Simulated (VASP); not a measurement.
**Band-edge properties of AlN**

Aim: the gap of AlN, the masses at its band edges and their response to strain. The start is a computed cell from the Materials Project.

Program: VASP 6.6.1. Level of theory: PBEsol; plane waves and PAW (Al, N), in the first sound run; inputs show where later runs differ. Results are calculated unless marked as measured.

### 1. Set-up

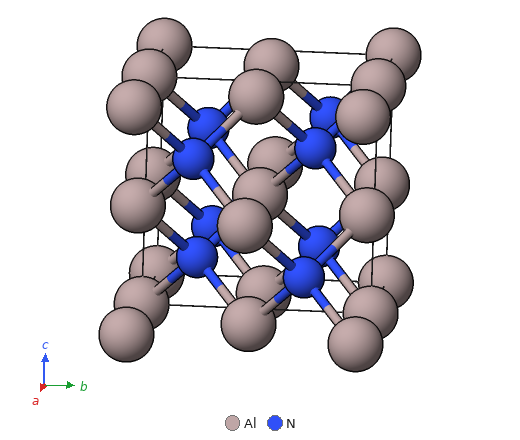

The starting structure, seen slightly off an axis (aluminium light grey, nitrogen blue). 2×1×1 cells are drawn. This picture shows the conventional cell, with its axes. Bonds to atoms that aren't drawn are left out. Some periodic images of atoms are drawn too.

### 2. Relaxation of the atoms

The cell is kept as given; the atoms are relaxed first, so that no residual force shifts the band edges.

INCAR

```
SYSTEM = AlN
PREC = Accurate
ENCUT = 520
EDIFF = 1E-06
NELM = 100
ISMEAR = 0
SIGMA = 0.02
LREAL = .FALSE.
ALGO = Normal
GGA = PS
NBANDS = 10
LORBIT = 11
LWAVE = .FALSE.
LCHARG = .FALSE.
KPAR = 4
IBRION = 2
NSW = 40
ISIF = 2
EDIFFG = -0.005
```

POSCAR

```
AlN
1.0
    0.0000000000      2.1839940000      2.1839940000
    2.1839940000      0.0000000000      2.1839940000
    2.1839940000      2.1839940000      0.0000000000
Al N
1 1
Direct
    0.0000000000      0.0000000000      0.0000000000
    0.7500000000      0.7500000000      0.7500000000
```

KPOINTS

```
Automatic mesh
0
Gamma
10 10 10
0 0 0
```

PAW data sets: Al and N (PBE family, release 64).

On the command line:

```console
$ mpirun -np 4 vasp_std
```

Log:

```text
[banner, memory and clock lines left out]
running    4 mpi-ranks, on    1 nodes
 distrk:  each k-point on    1 cores,    4 groups
 distr:  one band on    1 cores,    1 groups

 POSCAR found type information on POSCAR AlN
 POSCAR found :  2 types and       2 ions
|                                                                             |
|               ----> ADVICE to this user running VASP <----                  |
|                                                                             |
|     You enforced a specific xc type in the INCAR file but a different       |
|     [... a line on the potential file left out ...]
|     I HOPE YOU KNOW WHAT YOU ARE DOING!                                     |
|                                                                             |

 LDA part: xc-table for (Slater+PW92), standard interpolation
 POSCAR, INCAR and KPOINTS ok, starting setup
 FFT: planning ... GRIDC
 FFT: planning ... GRID_SOFT
 FFT: planning ... GRID
 WAVECAR not read
 entering main loop
       N       E                     dE             d eps       ncg     rms          rms(c)
DAV:   1     0.918563974401E+01    0.91856E+01   -0.39765E+03   956   0.666E+02
DAV:   2    -0.169385701618E+02   -0.26124E+02   -0.25040E+02  1100   0.140E+02
DAV:   3    -0.178385924048E+02   -0.90002E+00   -0.89883E+00  1118   0.258E+01
DAV:   4    -0.178431403996E+02   -0.45480E-02   -0.45478E-02  1078   0.195E+00
DAV:   5    -0.178431923079E+02   -0.51908E-04   -0.51908E-04  1076   0.204E-01    0.829E+00
DAV:   6    -0.156545540431E+02    0.21886E+01   -0.11265E+01  1054   0.179E+01    0.289E+00
DAV:   7    -0.156288767370E+02    0.25677E-01   -0.12629E-01  1018   0.302E+00    0.199E+00
DAV:   8    -0.156114151781E+02    0.17462E-01   -0.23267E-02   994   0.158E+00    0.487E-01
DAV:   9    -0.156106966313E+02    0.71855E-03   -0.19593E-03  1072   0.296E-01    0.220E-01
DAV:  10    -0.156107243643E+02   -0.27733E-04   -0.18348E-04  1030   0.966E-02    0.235E-02
DAV:  11    -0.156107243746E+02   -0.10342E-07   -0.98939E-07  1040   0.992E-03
   1 F= -.15610724E+02 E0= -.15610724E+02  d E =-.156107E+02
 curvature:   0.00 expect dE= 0.000E+00 dE for cont linesearch  0.000E+00
 trial: gam= 0.00000 g(F)=  0.314E-47 g(S)=  0.000E+00 ort = 0.000E+00 (trialstep = 0.100E+01)
 search vector abs. value=  0.100E-09
 reached required accuracy - stopping structural energy minimisation
```

It took 2.2 s on 4 MPI ranks of AMD EPYC 9R45, shared host; peak memory 0.42 GiB.

The logs omit lines about the potential files and the build; timing stands in the text.

OUTCAR, selected parts (step 2):

```text
ion  position               nearest neighbor table
   1  0.000  0.000  0.000-   2 1.89   2 1.89   2 1.89   2 1.89
   2  0.750  0.750  0.750-   1 1.89   1 1.89   1 1.89   1 1.89

  LATTYP: Found a face centered cubic cell.
 ALAT       =     4.3679880000

 Subroutine GETGRP returns: Found 24 space group operations
 (whereof 24 operations were pure point group operations)

The static configuration has the point symmetry T_d .

 Found     47 irreducible k-points:

   k-points           NKPTS =     47   k-points in BZ     NKDIM =     47   number of bands    NBANDS=     10

   dimension x,y,z NGX =    24 NGY =   24 NGZ =   24
   dimension x,y,z NGXF=    48 NGYF=   48 NGZF=   48

   ENCUT  =  520.0 eV  38.22 Ry    6.18 a.u.   5.74  5.74  5.74*2*pi/ulx,y,z

   NELECT =       8.0000    total number of electrons

 k-points in reciprocal lattice and weights: Automatic mesh
   0.00000000  0.00000000  0.00000000       0.001
   0.10000000  0.00000000  0.00000000       0.008
   0.20000000  0.00000000  0.00000000       0.008
   0.30000000  0.00000000  0.00000000       0.008
   0.40000000  0.00000000  0.00000000       0.008
   0.50000000  0.00000000  0.00000000       0.004
   0.10000000  0.10000000  0.00000000       0.006
   0.20000000  0.10000000  0.00000000       0.024
   0.30000000  0.10000000  0.00000000       0.024
[...]
-0.30000000  0.40000000  0.20000000       0.024
  -0.30000000  0.50000000  0.20000000       0.012

 average (electrostatic) potential at core
       1 -71.3227       2 -59.9983

 E-fermi :   6.0687

 k-point     1 :       0.0000    0.0000    0.0000
  band No.  band energies     occupation
      1      -9.0802      2.00000
      2       5.8780      2.00000
      3       5.8780      2.00000
      4       5.8780      2.00000
      5      10.0107      0.00000
      6      18.3467      0.00000
      7      18.3467      0.00000
      8      18.3467      0.00000
      9      23.4654      0.00000
    ...

 k-point     2 :       0.1000    0.0000    0.0000
  band No.  band energies     occupation
      1      -8.9322      2.00000
      2       5.0577      2.00000
      3       5.8261      2.00000
      4       5.8261      2.00000
      5      10.6746      0.00000
      6      17.9558      0.00000
      7      18.4809      0.00000
      8      18.4809      0.00000
      9      22.1896      0.00000
    ...

 k-point     3 :       0.2000    0.0000    0.0000
  band No.  band energies     occupation
      1      -8.5105      2.00000
      2       3.4406      2.00000
      3       5.6967      2.00000
      4       5.6967      2.00000
      5      11.7946      0.00000
      6      17.1524      0.00000
      7      18.4055      0.00000
      8      18.4055      0.00000
      9      21.6585      0.00000
    ...

  Total        0.1728294      0.1728294      0.1728294     -0.0000000     -0.0000000     -0.0000000
  in kB       13.2905751     13.2905751     13.2905751     -0.0000000     -0.0000000     -0.0000000
  external PRESSURE =      13.2905751 kB  Pullay stress =       0.0000000 kB

  energy-cutoff  :      520.00
  volume of cell :       20.83
      direct lattice vectors                 reciprocal lattice vectors
     0.000000000  2.183994000  2.183994000    -0.228938358  0.228938358  0.228938358
     2.183994000  0.000000000  2.183994000     0.228938358 -0.228938358  0.228938358
     2.183994000  2.183994000  0.000000000     0.228938358  0.228938358 -0.228938358

 POSITION                                       TOTAL-FORCE (eV/Angst)
 -----------------------------------------------------------------------------------
      0.00000      0.00000      0.00000        -0.000000     -0.000000     -0.000000
      3.27599      3.27599      3.27599         0.000000      0.000000      0.000000
 -----------------------------------------------------------------------------------
    total drift:                               -0.000000     -0.000000     -0.000000

  FREE ENERGIE OF THE ION-ELECTRON SYSTEM (eV)
  ---------------------------------------------------
  free  energy   TOTEN  =       -15.6107243746 eV

  energy  without entropy=      -15.6107243746  energy(sigma->0) =      -15.61072437

 reached required accuracy - stopping structural energy minimisation

 total charge
# of ion       s       p       d       tot
------------------------------------------
    1        0.371   0.448   0.000   0.819
    2        1.218   2.626   0.000   3.844
--------------------------------------------------
tot          1.589   3.074   0.000   4.663

[... 3 further parts left out ...]
```

The gap is read on the k-mesh alone, so it is an upper bound where the band edges lie off the mesh. The PAW data sets were made with PBE, which is usual practice but a small mismatch for other functionals. The run keeps the 24 symmetry operations of its start, so it cannot find a distortion of lower symmetry.

The forces vanish from the start, and no atom moves.

Numbers from this step:

```
SCF cycles                     : 11
electrons                      : 8
bands                          : 10
irreducible k-points           : 47
symmetry operations            : 24
free energy (TOTEN)            : -15.61 eV
Fermi energy                   : 6.069 eV
pressure                       : 1.329 GPa
metallic                       : no
valence top at k               : 0, 0, 0
conduction bottom at k         : 0.5, 0.5, 0
least direct gap at k          : 0, 0, 0
gap on the k-mesh              : 3.187 eV
least direct gap on the k-mesh : 4.133 eV
```

### 3. Bands on a dense mesh

A dense even mesh and a path are solved together, since either alone can miss a band edge.

INCAR: that of step 2 with these lines changed.

```diff
@@ -10,3 +10,3 @@
 GGA = PS
-NBANDS = 10
+NBANDS = 16
 LORBIT = 11
@@ -15,5 +15,2 @@
 KPAR = 4
-IBRION = 2
-NSW = 40
 ISIF = 2
-EDIFFG = -0.005
```

POSCAR is that of step 2.

KPOINTS

```
Automatic mesh
0
Gamma
16 16 16
0 0 0
```

KPOINTS_OPT

```
Line mode
24
Line-mode
Reciprocal
  0.00000000   0.00000000   0.00000000 GAMMA
  0.50000000   0.00000000   0.50000000 X

  0.50000000   0.00000000   0.50000000 X
  0.50000000   0.25000000   0.75000000 W

  0.50000000   0.25000000   0.75000000 W
  0.37500000   0.37500000   0.75000000 K

  0.37500000   0.37500000   0.75000000 K
  0.00000000   0.00000000   0.00000000 GAMMA

  0.00000000   0.00000000   0.00000000 GAMMA
  0.50000000   0.50000000   0.50000000 L

  0.50000000   0.50000000   0.50000000 L
  0.62500000   0.25000000   0.62500000 U

  0.62500000   0.25000000   0.62500000 U
  0.50000000   0.25000000   0.75000000 W

  0.50000000   0.25000000   0.75000000 W
  0.50000000   0.50000000   0.50000000 L

  0.50000000   0.50000000   0.50000000 L
  0.37500000   0.37500000   0.75000000 K

  0.62500000   0.25000000   0.62500000 U
  0.50000000   0.00000000   0.50000000 X
```

On the command line:

```console
$ mpirun -np 4 vasp_std
```

Log:

```text
[banner, memory and clock lines left out]
running    4 mpi-ranks, on    1 nodes
 distrk:  each k-point on    1 cores,    4 groups
 distr:  one band on    1 cores,    1 groups

 POSCAR found type information on POSCAR AlN
 POSCAR found :  2 types and       2 ions
 [... a notice as in an earlier step ...]

 LDA part: xc-table for (Slater+PW92), standard interpolation
 POSCAR, INCAR and KPOINTS ok, starting setup
 FFT: planning ... GRIDC
 FFT: planning ... GRID_SOFT
 FFT: planning ... GRID
 WAVECAR not read
 entering main loop
       N       E                     dE             d eps       ncg     rms          rms(c)
DAV:   1     0.105873253100E+02    0.10587E+02   -0.36294E+03  4680   0.419E+02
DAV:   2    -0.170817845298E+02   -0.27669E+02   -0.26607E+02  6352   0.114E+02
DAV:   3    -0.178389963996E+02   -0.75721E+00   -0.75669E+00  5936   0.161E+01
DAV:   4    -0.178431478604E+02   -0.41515E-02   -0.41514E-02  6160   0.131E+00
DAV:   5    -0.178431931554E+02   -0.45295E-04   -0.45295E-04  6040   0.124E-01    0.829E+00
DAV:   6    -0.156443696631E+02    0.21988E+01   -0.88192E+00  5960   0.112E+01    0.274E+00
DAV:   7    -0.156300435829E+02    0.14326E-01   -0.22818E-01  5592   0.285E+00    0.208E+00
DAV:   8    -0.156141958874E+02    0.15848E-01   -0.39143E-02  5992   0.127E+00    0.809E-01
DAV:   9    -0.156107610090E+02    0.34349E-02   -0.81266E-03  6096   0.445E-01    0.278E-01
DAV:  10    -0.156107331085E+02    0.27901E-04   -0.51247E-04  5816   0.130E-01    0.643E-02
DAV:  11    -0.156107371755E+02   -0.40670E-05   -0.34168E-05  6328   0.263E-02    0.217E-02
DAV:  12    -0.156107370178E+02    0.15767E-06   -0.10972E-06  4224   0.796E-03
   1 F= -.15610737E+02 E0= -.15610737E+02  d E =-.139850E-49
 Start KPOINTS_OPT (optional k-point list driver)
k-point batch [1-145\240]
       N       E                     dE             ncg
DAV:   1     0.486717855130E+04   -0.36186E+05     4656
DAV:   2     0.117289577256E+04   -0.36943E+04     6424
DAV:   3     0.107430912017E+04   -0.98587E+02     5864
DAV:   4     0.107374327388E+04   -0.56585E+00     6280
DAV:   5     0.107373632384E+04   -0.69500E-02     5960
DAV:   6     0.107373622134E+04   -0.10249E-03     6192
DAV:   7     0.107373621987E+04   -0.14738E-05     5104
DAV:   8     0.107373621975E+04   -0.11433E-06     4848
k-point batch [146-240\240]
       N       E                     dE             ncg
DAV:   1     0.156048635460E+05   -0.32934E+05     3048
DAV:   2     0.133011859178E+05   -0.23037E+04     4256
DAV:   3     0.132432946079E+05   -0.57891E+02     4112
DAV:   4     0.132429445829E+05   -0.35003E+00     4016
DAV:   5     0.132429403348E+05   -0.42481E-02     4128
DAV:   6     0.132429402741E+05   -0.60702E-04     3880
DAV:   7     0.132429402733E+05   -0.84413E-06     3576
```

Run time: 14 s. Hardware: 4 MPI ranks; peak memory 0.62 GiB; 47 s of CPU time.

Parts of OUTCAR (step 3):

```text
The static configuration has the point symmetry T_d .

 Found    145 irreducible k-points:

   k-points           NKPTS =    145   k-points in BZ     NKDIM =    145   number of bands    NBANDS=     16

   NELECT =       8.0000    total number of electrons

 E-fermi :   6.0816

 k-point     1 :       0.0000    0.0000    0.0000
  band No.  band energies     occupation
      1      -9.0802      2.00000
      2       5.8781      2.00000
      3       5.8781      2.00000
      4       5.8781      2.00000
      5      10.0108      0.00000
      6      18.3467      0.00000
      7      18.3467      0.00000
      8      18.3467      0.00000
      9      23.4653      0.00000
    ...

 k-point     2 :       0.0625    0.0000    0.0000
  band No.  band energies     occupation
      1      -9.0219      2.00000
      2       5.5250      2.00000
      3       5.8573      2.00000
      4       5.8573      2.00000
      5      10.3036      0.00000
      6      18.1833      0.00000
      7      18.4087      0.00000
      8      18.4087      0.00000
      9      22.7294      0.00000
    ...

  Total        0.1716186      0.1716186      0.1716186      0.0000000      0.0000000      0.0000000
  in kB       13.1974666     13.1974666     13.1974666      0.0000000      0.0000000      0.0000000
  external PRESSURE =      13.1974666 kB  Pullay stress =       0.0000000 kB

 POSITION                                       TOTAL-FORCE (eV/Angst)
 -----------------------------------------------------------------------------------
      0.00000      0.00000      0.00000         0.000000      0.000000      0.000000
      3.27599      3.27599      3.27599        -0.000000     -0.000000     -0.000000
 -----------------------------------------------------------------------------------
    total drift:                               -0.000000     -0.000000     -0.000000

  FREE ENERGIE OF THE ION-ELECTRON SYSTEM (eV)
  ---------------------------------------------------
  free  energy   TOTEN  =       -15.6107370178 eV

  energy  without entropy=      -15.6107370178  energy(sigma->0) =      -15.61073702

[... 7 parts as in an earlier step ...]

[... 6 further parts left out ...]
```

Numbers from this step:

```yaml
scf_cycles: 12
bands: 16
irreducible_k_points: 145
fermi_energy: 6.082 eV
pressure: 1.320 GPa
least_gap_on_mesh_and_path: 3.187 eV
least_direct_gap_on_mesh_and_path: 4.133 eV
```

Electronic bands along the path, in eV, zero at the valence-band top; v1 is the highest filled band, c1 the lowest empty one:

```
    point     v3     v2     v1    c1     c2
        Γ   0.00   0.00   0.00  4.13  12.47
        X  -4.95  -1.79  -1.79  3.19   8.48
        W  -3.80  -3.49  -2.74  5.94  11.27
        K  -4.29  -3.68  -1.38  5.05   9.99
        Γ   0.00   0.00   0.00  4.13  12.47
        L  -5.91  -0.48  -0.48  7.29   9.77
        U  -4.29  -3.68  -1.38  5.05   9.99
        W  -3.80  -3.49  -2.74  5.94  11.27
        L  -5.91  -0.48  -0.48  7.29   9.77
        K  -4.29  -3.68  -1.38  5.05   9.99
jump to U  -4.29  -3.68  -1.38  5.05   9.99
        X  -4.95  -1.79  -1.79  3.19   8.48
```

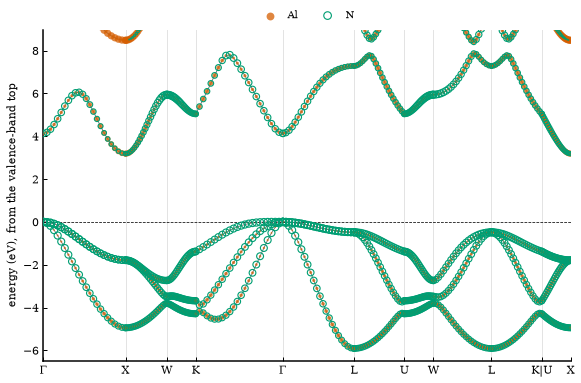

Electronic bands along the path; dots are coloured as in the legend, and their area grows with the weight.

On this path the gap is indirect, 3.19 eV, with the valence top at Γ and the conduction bottom at X. The least direct gap is 4.13 eV.

[end of part 1 of 5]

[Lines on the potential files, build, host, timing and source positions are cut from VASP's logs without a mark.]

[Logs are printed without paths, hosts, clocks, repeated set-up lines and the standing remarks that a program may print on its own settings, such as how far it seeks lower states.]

[Hosts, paths, dates, database ids (printed as entryN), source tags and the programs' standing remarks are cut or masked in the printed files.]

[In band tables of VASP the shares of atoms and orbitals are scaled to a sum of 1 inside the atoms' spheres.]
